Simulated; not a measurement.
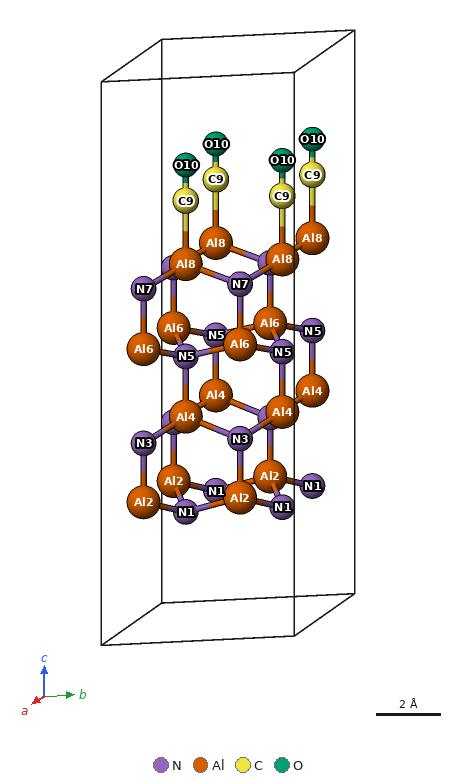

Figure 1. The input geometry (ball-and-stick view of the 2 × 2 repeat of the cell, with the vacuum cut short, seen slightly off an axis; atoms are numbered from 1 in the order of the input).

## Single-point calculation, with input and output: Al4CN4O (part 1 of 2)

- system: Al4CN4O (slab, 10 atoms in the cell)
- method: DFT, r2SCAN, plane waves, PAW, no spin polarisation

The structure derives from an entry of the Crystallography Open Database. Figures and captions count atoms from 1; the log counts them from 0 in places.

### The input
```yaml
crystal:
  lattice:
    - [3.1066653375, 0.0, 0.0]
    - [-1.5533326688, 2.6904511034, 0.0]
    - [0.0, 0.0, 28.2069797201]
  atoms:
    - { symbol: "N", position: [0.3333333333, 0.6666666667, 0.3013438548] }
    - { symbol: Al, position: [0.6666666667, 0.3333333333, 0.3222384159] }
    - { symbol: "N", position: [0.6666666667, 0.3333333333, 0.3895916021] }
    - { symbol: Al, position: [0.3333333333, 0.6666666667, 0.4104861633] }
    - { symbol: "N", position: [0.3333333333, 0.6666666667, 0.4792448048] }
    - { symbol: Al, position: [0.6666666667, 0.3333333333, 0.4976253511] }
    - { symbol: "N", position: [0.6666666667, 0.3333333333, 0.5665998516] }
    - { symbol: Al, position: [0.3333333333, 0.6666666667, 0.5850404546] }
    - { symbol: C, position: [0.3333333333, 0.6666666667, 0.6576825382] }
    - { symbol: O, position: [0.3333333333, 0.6666666667, 0.6983862918] }
basis:
  ecutwfc: 500
kpoints:
  mp_grid: { grid: [9, 9, 1] }
hamiltonian:
  xc: r2scan
scf:
  occupations: { method: gaussian, width: 0.05 }
  mixing: { algorithm: msr1, beta: 0.1, ndim: 16 }
output:
  forces: true
  eigenvalues: true
efield:
  axis: 3
  dipole_correction: true
  ramp_width: 0.04
```

Hardware: 2 threads of Arm Neoverse V1, 24 GiB of memory available, shared host.

Command:
```bash
dft run input.yaml --threads 2 --pin off --max-ram 5120MiB --backend cpu --events-out ev --progress --plain --runs-dir out
```

### The program's output
```
Engine: dft, aarch64-unknown-linux-gnu
Pseudopotentials: kind: paw
Pseudopotential: N, paw, valence charge 5, recommended cutoff 500 eV (meta_gga), N.paw
Pseudopotential: Al, paw, valence charge 3, recommended cutoff 500 eV (meta_gga), Al.paw
Pseudopotential: C, paw, valence charge 4, recommended cutoff 500 eV (meta_gga), C.paw
Pseudopotential: O, paw, valence charge 6, recommended cutoff 500 eV (meta_gga), O.paw
Functional definition: r2SCAN
  parameter k0 = 0.174
  parameter k1 = 0.065
  parameter a1 = 4.9479
  exchange = r2scan_x(k0 = k0, k1 = k1, a1 = a1)
  correlation = r2scan_c
Crystal: 10 atoms, lattice volume = 235.763 Å³
Basis set: ecut = 500 eV, 6007 PW (Γ), exchange–correlation on 96×96×864 points (64 copies of the dense FFT grid, shifted against one another)
Bands: 31, of which v1, the nominal top of the filled ones, is band 21 counted from 1 (20 counted from 0)
Symmetry: 6 space group operations
Space group: P3m1 (ITA 156), of the structure as read, at distance tolerance 6.2e-5 Å
k-points: 12 of 81 (time reversal used)
Non-local potential: N, projectors of the file, l = 0: 2, l = 1: 2, l = 2: 1
Non-local potential: Al, projectors of the file, l = 0: 2, l = 1: 2, l = 2: 1
Non-local potential: C, projectors of the file, l = 0: 2, l = 1: 2, l = 2: 1
Non-local potential: O, projectors of the file, l = 0: 2, l = 1: 2, l = 2: 1
PAW form: soft (Blöchl's): semilocal exchange-correlation on the pseudo side does not see the compensation charge
PAW frozen core: N, regenerated for the run's functional (the file was generated under x = pbe(κ = 0.804, μ = 0.2195149727645171), c = pbe(β = 0.06672455060314922))
PAW frozen core: Al, regenerated for the run's functional (the file was generated under x = pbe(κ = 0.804, μ = 0.2195149727645171), c = pbe(β = 0.06672455060314922))
PAW frozen core: C, regenerated for the run's functional (the file was generated under x = pbe(κ = 0.804, μ = 0.2195149727645171), c = pbe(β = 0.06672455060314922))
PAW frozen core: O, regenerated for the run's functional (the file was generated under x = pbe(κ = 0.804, μ = 0.2195149727645171), c = pbe(β = 0.06672455060314922))
PAW one-centre angular grid: N, 302 points (default); XC on 160 Gauss nodes
PAW one-centre angular grid: Al, 302 points (default); XC on 160 Gauss nodes
PAW one-centre angular grid: C, 302 points (default); XC on 239 of its mesh's 2573 points in the sphere
PAW one-centre angular grid: O, 302 points (default); XC on 160 Gauss nodes
Initial density: superposition of atomic densities (neutral atoms: chi_scale 0, normalization atom), corrected by the library's trained network
Initial wavefunctions: pseudopotential atomic-orbital guess
Functional: x = r2scan, c = r2scan; τ floored in thin density (d = 2e-4 eV/Å³)
```

Run time: the run behind this (10 atoms in its input) took 22 s on 2 threads of Arm Neoverse V1. The machine was shared, so the time is rough. The program was a development build.
